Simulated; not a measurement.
**AlClO (Pmmn):H_i (+1), local modes and isotope shifts**

Which modes are local to H_i in AlClO (Pmmn), and how do they shift with mass?

Method: plane-wave PAW DFT, LDA; finite-displacement force constants among the atoms nearest to a defect, the others at rest.

**1. The structure**

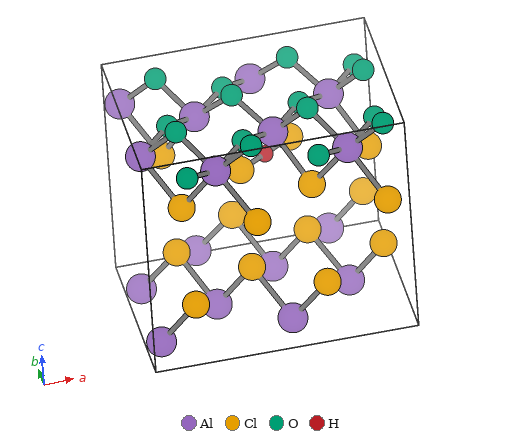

Start, viewed slightly off an axis; aluminium purple, chlorine orange, oxygen teal, hydrogen red.

The cell holds 49 atoms: 16 Al, 16 Cl, 16 O and 1 H. Its edges and angles: a = 9.511 Å, b = 9.511 Å, c = 7.648 Å, α = 90.0°, β = 90.0°, γ = 81.7°. It derives from AlClO (space group Pmmn). Nearest the centre at fractional (0.571, 0.429, 0.566): Cl41 at 1.13 Å, H49 at 2.08 Å, Cl30 at 2.38 Å, Al25 at 2.64 Å, Cl44 at 2.66 Å, Cl31 at 2.70 Å, O46 at 3.48 Å, O33 at 3.51 Å. The cell carries charge +1.

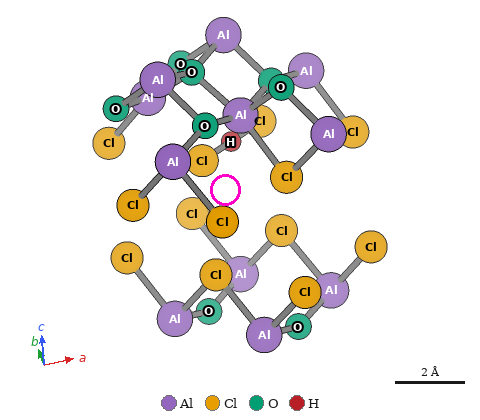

The atoms within 5 Å of the centre. A ring marks the centre wherever it is empty.

The cell's shortest repeat is 7.6 Å.

**2. Vibrational modes, charge +1**

Displacing only the atoms next to the defect is far cheaper than the whole cell and serves for modes that stay there; each atom costs up to six self-consistent solves.

The 5 atoms nearest to the defect's light atom are displaced in turn, the others stay at rest.

File phon.qp1/input.yaml:

```yaml
crystal:
  lattice:
    - [6.22357683, 7.19266941, 0.0]
    - [-6.22357683, 7.19266941, 0.0]
    - [0.0, 0.0, 7.64751204]
  atoms:
    - { symbol: Al, position: [0.12482599487, 0.36940815023, 0.89013532675] }
    - { symbol: Al, position: [0.37294804058, 0.12128628361, 0.89013354816] }
    - { symbol: Al, position: [0.12375336894, 0.12021335985, 0.10548623827] }
    - { symbol: Al, position: [0.37367682269, 0.37013751392, 0.10382149839] }
    - { symbol: Cl, position: [-0.00356728757, -0.00710681356, 0.67095005062] }
    - { symbol: Cl, position: [0.25107715356, 0.24753760388, 0.67095144017] }
    - { symbol: Cl, position: [-0.00058138247, 0.24454959177, 0.32472374246] }
    - { symbol: Cl, position: [0.24808778013, -0.00411983788, 0.32472432685] }
    - { symbol: O, position: [-0.0010712317, 0.24503502978, 0.94784012526] }
    - { symbol: O, position: [0.2485748823, -0.00461041761, 0.94784084616] }
    - { symbol: O, position: [-0.00141651404, -0.00495670806, 0.04656844761] }
    - { symbol: O, position: [0.24892073394, 0.24538192709, 0.0465648613] }
    - { symbol: Al, position: [0.12267344551, 0.87101950999, 0.89013945003] }
    - { symbol: Al, position: [0.36938408535, 0.62495836792, 0.89755812098] }
    - { symbol: Al, position: [0.12374566127, 0.62021630018, 0.10799059261] }
    - { symbol: Al, position: [0.37055387933, 0.87341057148, 0.10759977432] }
    - { symbol: Cl, position: [-0.00163635368, 0.49760105756, 0.67405931707] }
    - { symbol: Cl, position: [0.24913046777, 0.74281992075, 0.67406128041] }
    - { symbol: Cl, position: [-0.00314625024, 0.74458996144, 0.32254741548] }
    - { symbol: Cl, position: [0.25064676402, 0.49583121448, 0.32253605107] }
    - { symbol: O, position: [-0.00210831412, 0.74494747305, 0.94659297464] }
    - { symbol: O, position: [0.24960794244, 0.49547829636, 0.94658565483] }
    - { symbol: O, position: [0.00014411411, 0.4941401888, 0.04992444755] }
    - { symbol: O, position: [0.24735672178, 0.74628566097, 0.04992905912] }
    - { symbol: Al, position: [0.62849816085, 0.36584480392, 0.89755899322] }
    - { symbol: Al, position: [0.87455880449, 0.11913384854, 0.89013904496] }
    - { symbol: Al, position: [0.62375532816, 0.12020648062, 0.10799134628] }
    - { symbol: Al, position: [0.87694955993, 0.36701422322, 0.10759868885] }
    - { symbol: Cl, position: [0.50114198364, -0.00517226539, 0.67405729953] }
    - { symbol: Cl, position: [0.7463588161, 0.24559358837, 0.67406119617] }
    - { symbol: Cl, position: [0.49937019865, 0.24710710715, 0.32253685658] }
    - { symbol: Cl, position: [0.74813044852, -0.00668412382, 0.32254769174] }
    - { symbol: O, position: [0.49901743891, 0.24606917337, 0.94658661587] }
    - { symbol: O, position: [0.74848835284, -0.00564890575, 0.94659261578] }
    - { symbol: O, position: [0.49768020594, -0.00339565383, 0.04992238239] }
    - { symbol: O, position: [0.74982506554, 0.24381629834, 0.04992810765] }
    - { symbol: Al, position: [0.61901100375, 0.87457203945, 0.89755079439] }
    - { symbol: Al, position: [0.87811096996, 0.61547124351, 0.8975535959] }
    - { symbol: Al, position: [0.6237497108, 0.62021151509, 0.10329353542] }
    - { symbol: Al, position: [0.87382533243, 0.87028569432, 0.10383467455] }
    - { symbol: Cl, position: [0.51406554456, 0.51052368059, 0.66006273163] }
    - { symbol: Cl, position: [0.73343147522, 0.72988877978, 0.6600668153] }
    - { symbol: Cl, position: [0.49896552722, 0.74499967005, 0.32105826222] }
    - { symbol: Cl, position: [0.74853563472, 0.495425952, 0.32105683687] }
    - { symbol: O, position: [0.49756364442, 0.74639840814, 0.94764027183] }
    - { symbol: O, position: [0.74993856467, 0.4940230556, 0.9476454055] }
    - { symbol: O, position: [0.49916611776, 0.4956274192, 0.04055308744] }
    - { symbol: O, position: [0.74833541791, 0.74479582672, 0.04056134996] }
    - { symbol: H, position: [0.6237381551, 0.6201869145, 0.65786814037] }
  host:
    repeats: [2, 2, 1]
    atoms:
      - { symbol: Al, position: [0.25, 0.75, 0.89312455] }
      - { symbol: Al, position: [0.75, 0.25, 0.89312455] }
      # ... 10 more atoms of the perfect host
total_charge: 1
basis:
  ecutwfc: 420
  xc_grid: 2
hamiltonian:
  xc: lda
kpoints:
  mp_grid: { grid: [1, 1, 1] }
scf:
  occupations: { method: fermi_dirac, width: 0.01 }
  max_iter: 80
output: {}
checkpoint:
  read: "../qp1.relax_smeared.run"
  write: "../phon.qp1.run"
  compress: false
  write_wavefunctions: false
  write_every: 100000
phonons:
  supercell: [1, 1, 1]
  displaced_sites: [40, 41, 44, 45, 48]
```

The run is started by

```sh
> dft run input.yaml --threads 4 --pin off --max-ram 7536MiB --backend cpu --events-out ev --progress --plain --runs-dir out
```

Numbers of over 12 decimals in the logs are rounded to 6 here.

Output:

```text
[... repeated set-up lines and file paths are left out, and long positions are rounded to six places ...]
Warning: the atoms were moved onto the symmetric positions of the space group found under crystal.symmetry.tolerance 1.0e-5 (fractional; [...]
Warning: checkpoint.read: the run can stay near the saved state's solution: 15 site(s) moved relative to the saved geometry (max |Δs| = 5.794e-6 fractional); [...]
Engine: dft, x86_64-unknown-linux-gnu
Pseudopotentials: kind: paw
Pseudopotential: Al, paw, valence charge 3, recommended cutoff 420 eV (normal), Al.paw
Pseudopotential: Cl, paw, valence charge 7, recommended cutoff 420 eV (normal), Cl.paw
Pseudopotential: O, paw, valence charge 6, recommended cutoff 420 eV (normal), O.paw
Pseudopotential: H, paw, valence charge 1, recommended cutoff 420 eV (normal), H.paw
Functional definition: SPW92
  exchange = slater_x
  correlation = pw_c
Crystal: 49 atoms, lattice volume = 684.668 Å³
Basis set: ecut = 420 eV, 13393 PW (Γ), exchange–correlation on 128×128×108 points (8 copies of the dense FFT grid, shifted against one another)
Bands: 177, of which v1, the nominal top of the filled ones, is band 128 counted from 1 (127 counted from 0)
Symmetry: 2 space group operations
k-points: 1
Non-local potential: Al, projectors of the file, l = 0: 2, l = 1: 2, l = 2: 1
Non-local potential: Cl, projectors of the file, l = 0: 2, l = 1: 2, l = 2: 2
Non-local potential: O, projectors of the file, l = 0: 2, l = 1: 2, l = 2: 1
Non-local potential: H, projectors of the file, l = 0: 2, l = 1: 1
PAW form: soft (Blöchl's): semilocal exchange-correlation on the pseudo side does not see the compensation charge
PAW frozen core: Al, regenerated for the run's functional, and the local potential with it (the file was generated under x = pbe(κ = 0.804, μ = 0.219515), c = pbe(β = 0.066725))
PAW frozen core: Cl, regenerated for the run's functional, and the local potential with it (the file was generated under x = pbe(κ = 0.804, μ = 0.219515), c = pbe(β = 0.066725))
PAW frozen core: O, regenerated for the run's functional, and the local potential with it (the file was generated under x = pbe(κ = 0.804, μ = 0.219515), c = pbe(β = 0.066725))
PAW one-centre angular grid: Al, 110 points (default); XC on 64 Gauss nodes
PAW one-centre angular grid: Cl, 110 points (default); XC on 64 Gauss nodes
PAW one-centre angular grid: O, 110 points (default); XC on 64 Gauss nodes
PAW one-centre angular grid: H, 110 points (default); XC on 64 Gauss nodes
Initial density: read from a saved state, or passed on in memory by an earlier SCF of this step, an earlier step, the calling program or the single point that the run made first, carried with its atoms to this geometry
Initial wavefunctions: pseudopotential atomic-orbital guess
Functional: x = slater, c = lda
iter 1 solved again at ethr=1.89e-7 eV; its pass at ethr=3.10e-3 eV (dr2=4.85e-4 eV) is discarded
SCF iter   1: F=—  HF=-33893.858396 eV  |F-HF|=—  |Δ(HF+E_count)|=         —  Δρ=1.96e-6  dr2=2.18e-8  ethr=1.89e-7  ⟨swp⟩=9.0  Hψ=1579  notcnv=0
eigensolver tolerance schedule: the retry pair's looser diagonalisation over-reported the residual by 22290.94 of it (diagonalisation noise at an unbounded share of the residual, at the tolerance the schedule requests for it); [...]
preconditioner: auto → Resta (q_TF=auto, 2.316 Å⁻¹)  ε∞=3.4  [insulator: Δε(μ)=5.488 eV  Ē_g=14.561 eV  σ=0.010 eV  W_gap=1.00  n_scr=148 (ndim 8)  ℏωp=22.7 eV  f_vac=0.019  D(μ)=0.00/eV (n_scr^D=0)  ε∞_Penn≈3.4]
SCF iter   2: F=—  HF=-33893.858712 eV  |F-HF|=—  |Δ(HF+E_count)|=   3.15e-4  Δρ=1.15e-6  dr2=8.68e-9  ethr=8.50e-12  ⟨swp⟩=4.0  Hψ=495  notcnv=0
SCF iter   3: F=—  HF=-33893.858712 eV  |F-HF|=—  |Δ(HF+E_count)|=   1.64e-9  Δρ=6.08e-7  dr2=3.01e-9  ethr=3.39e-12  ⟨swp⟩=3.0  Hψ=306  notcnv=0
[...]
SCF 8 converged in 7 iterations: F = -33893.858703 eV  dr2 = 3.98e-12
[...]
SCF 9 converged in 3 iterations: F = -33893.858705 eV  dr2 = 3.80e-12
[...]
SCF 10 converged in 9 iterations: F = -33893.858688 eV  dr2 = 4.10e-13
[...]
SCF 11 converged in 4 iterations: F = -33893.858684 eV  dr2 = 1.22e-12
[...]
SCF 12 converged in 8 iterations: F = -33893.858692 eV  dr2 = 3.13e-12
[...]
SCF 13 converged in 4 iterations: F = -33893.858690 eV  dr2 = 1.10e-12
[...]
SCF 14 converged in 8 iterations: F = -33893.858674 eV  dr2 = 1.87e-12
[...]
SCF 15 converged in 4 iterations: F = -33893.858676 eV  dr2 = 3.69e-12
[...]
eigensolver tolerance schedule calibrated: the retry pair's looser diagonalisation under-reported the residual by θ = 0.61 (0.11/decade); [...]
[...]
SCF 16 converged in 8 iterations: F = -33893.858621 eV  dr2 = 2.39e-12
[...]
SCF 17 converged in 4 iterations: F = -33893.858621 eV  dr2 = 1.04e-12
[...]
SCF 18 converged in 8 iterations: F = -33893.858676 eV  dr2 = 3.60e-12
[...]
SCF 19 converged in 5 iterations: F = -33893.858678 eV  dr2 = 6.50e-13
SCF converged after 6 iterations
Free energy (F): -33893.858712 eV
Harris-Foulkes:  -33893.858712 eV  (|F-HF|=2.91e-11)
Internal energy: -33893.858712 eV  (E = F + TS)
E sigma→0 (E₀):  -33893.858712 eV
Fermi energy:    6.932485 eV
--- Per-component energies (eV) ---
  E_band       = -467.402090
  E_kinetic    = 5869.466208
  E_local      = -13096.335382  (includes V_loc(G=0)·N_el)
  E_nonlocal   = 1437.901055
  E_hartree    = 4956.297448
  E_xc         = -3523.588244
  E_vxc        = -3956.294292  (∫ρ·V_xc dr)
  E_paw        = -19460.066274  (= ΣΔE_a)
  E_vpaw       = -634.776010  (= ΣTr[D̂ρ^β])
  E_aug_tail   = 0.041586  (compensation charges beyond the density's cutoff)
  E_ewald      = -10083.065184
  E_core_change = 5.490076  (= ΣΔE_core)
  E_smearing   = -0.000000  (= −TS)
  E_closure    = 0.000000  (closes the sum)
  E_deformation_potential = 13.323962  (in the stress; not in F)
  Σ components = -33893.858712   (vs F -33893.858712, Δ=0.00e0)
--- Forces (eV/Å), atoms counted from 1 ---
  atom   1  Al    -0.00061506     0.00055903    -0.00026283
  atom   2  Al     0.00061506     0.00055903    -0.00026283
  [... 22 atoms left out ...]
  atom  25  Al    -0.00154026    -0.00019326    -0.00074931
  [... 4 atoms left out ...]
  atom  30  Cl     0.00088900     0.00009080     0.00031075
  atom  31  Cl    -0.00001089     0.00017022     0.00019896
  [... 1 atom left out ...]
  atom  33  O      0.00015032    -0.00036669     0.00033776
  [... 7 atoms left out ...]
  atom  41  Cl     0.00000000    -0.00053134    -0.00001549
  atom  42  Cl     0.00000000     0.00066610     0.00051245
  atom  43  Cl    -0.00102967    -0.00004160     0.00072458
  atom  44  Cl     0.00102967    -0.00004160     0.00072458
  [... 1 atom left out ...]
  atom  46  O      0.00046541    -0.00001041    -0.00046242
  [... 2 atoms left out ...]
  atom  49  H      0.00000000     0.00012929    -0.00044627
  max |Σ_I F_I| component: 2.25e-7 eV/Å
--- Band table (eV) ---
  k-point 0: bands = ["-14.9836", "-14.2058", "-14.1883", "-14.1778", [... 169 left out ...] "14.1529", "14.1853", "14.1877", "14.3831"]
--- Phonons: 18 displaced members + reference (amplitude 0.0025 Å, Σ member SCF iterations 108) ---
  symmetry images taken by strict's conditions (phonons.symmetry_images: auto; settled by no image being taken that strict refuses)
  force constants formed among 5 of 49 sites (Cl 40, Cl 41, O 44, O 45, H 48); the other 44 at rest. The modes move the named sites alone.
  the frequencies, the zero-point energy and the sums are of the block with the acoustic sum rule laid on its rows. Row sums over every site: 1.5e-4 eV/Å² at the most
  transpose residual: 6.8e-5 eV/Å²
  largest component of a force at the reference: 6.7e-4 eV/Å on a named site, 2.2e-3 eV/Å on a site at rest
  frequencies among the named sites at Γ of the cell (cm⁻¹): 105.51 185.28 205.18 214.88 221.74 320.32 416.32 436.72 441.74 466.31 697.52 701.22 806.22 834.99 977.47
  unstable modes among the named sites: 0
  frequencies as built, with no sum rule (cm⁻¹): 105.51 185.28 205.18 214.88 221.74 320.32 416.33 436.72 441.74 466.31 697.52 701.22 806.23 834.99 977.47
  zero-point energy: 0.435892 eV/cell   skipped modes (ω ≤ 0): 0
  not written: the harmonic force-constant file, the file of eigenvectors (these modes' are written with the force constants), the density of states and the dispersion, which are of every site
```

Run time: 16 s. Hardware: 4 threads of AMD EPYC 9R45, shared host; peak memory 0.76 GiB; 55 s of CPU time.

In the SCF lines HF is the Harris–Foulkes energy and dr2 the Hartree energy of the density residual, in eV; the loop may stop once dr2 is under the threshold and the program's other checks hold. Hψ counts applications of the Hamiltonian.

Frequencies (cm⁻¹): 106, 185, 205, 215, 222, 320, 416, 437, 442, 466, 698, 701, 806, 835, 977.

The highest modes, neighbours within 0.3 cm⁻¹ together, with the atoms that hold the largest share of the mass-weighted motion:

```tsv
mode (cm⁻¹)	modes	mostly on	share
977	1	H49	0.95
835	1	H49	0.98
806	1	H49	0.98
701	1	2 O atoms	0.97
698	1	2 O atoms	1.00
466	1	2 O atoms	1.00
442	1	2 O atoms	1.00
437	1	2 O atoms	0.99
416	1	2 O atoms	0.99
320	1	2 Cl atoms	0.99
222	1	2 Cl atoms	0.98
215	1	2 Cl atoms	1.00
```

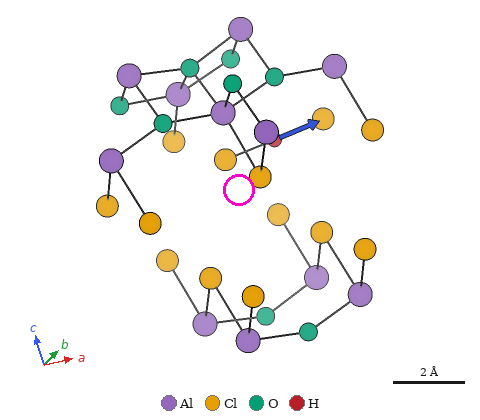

Displacements in the mode at 977 cm⁻¹; arrows are exaggerated. A ring marks the centre wherever it is empty.

The same force constants with one atom's mass changed (harmonic; one of equivalent atoms and modes; a selection: the three modes with most weight on each atom were tried, and rows pass where the shift fits the atom's share). 0.113 u is the muon, whose zero-point motion makes the harmonic value poor.

```tsv
atom	mass (u)	new mass (u)	mode (cm⁻¹)	with the new mass (cm⁻¹)	old over new
Cl41	35.450	36.966	320	317	1.010
Cl41	35.450	36.966	215	213	1.008
Cl41	35.450	36.966	106	104	1.011
H49	1.008	0.113	835	2474	0.337
H49	1.008	0.113	806	2387	0.338
H49	1.008	2.014	978	738	1.325
H49	1.008	2.014	835	596	1.401
H49	1.008	2.014	806	576	1.400
H49	1.008	3.016	835	494	1.689
H49	1.008	3.016	806	476	1.693
```

**3. Summary of results**

* atoms displaced: 5
* highest modes: 977, 835, 806, 701 cm⁻¹
* highest mode lies on: H49, share 0.95

In words: The highest mode among the displaced atoms lies at 977 cm⁻¹, with a share of 0.95 on H49. More than 3 % above the host's highest zone-centre mode (825 cm⁻¹, from a linear-response run of the host's unit cell, which may be at another functional or a lower cutoff, so it is good to some per cent) lie 977 cm⁻¹ (H49). A mode above the host's spectrum can't spread into the crystal, and holding atoms can only lower the highest mode, so that one is local unless the host has higher modes off the zone centre. In the relaxed cell the nearest neighbours of H49 are Cl41 at 1.58 Å, Cl42 at 1.58 Å and O46 at 2.72 Å. Deuterium moves the 978 cm⁻¹ mode to 738 cm⁻¹, a ratio of 1.325 against √2 = 1.414 for a hydrogen on a fixed wall. The deuterium mode falls into the host's spectrum, where it can mix. Limits: harmonic modes at zero temperature, the far atoms held, one cell of 49 atoms sampled at the zone centre, and LDA's own bond lengths, which move frequencies by a few per cent.

[Logs are printed without paths, hosts, clocks, repeated set-up lines and the standing remarks that a program may print on its own settings, such as how far it seeks lower states.]

[Hosts, paths, dates, database ids (printed as entryN), source tags and the programs' standing remarks are cut or masked in the printed files.]

[For some hosts the program warned that the k-mesh of the response run may be too coarse for force constants and the static dielectric constant; such warnings are not shown here.]
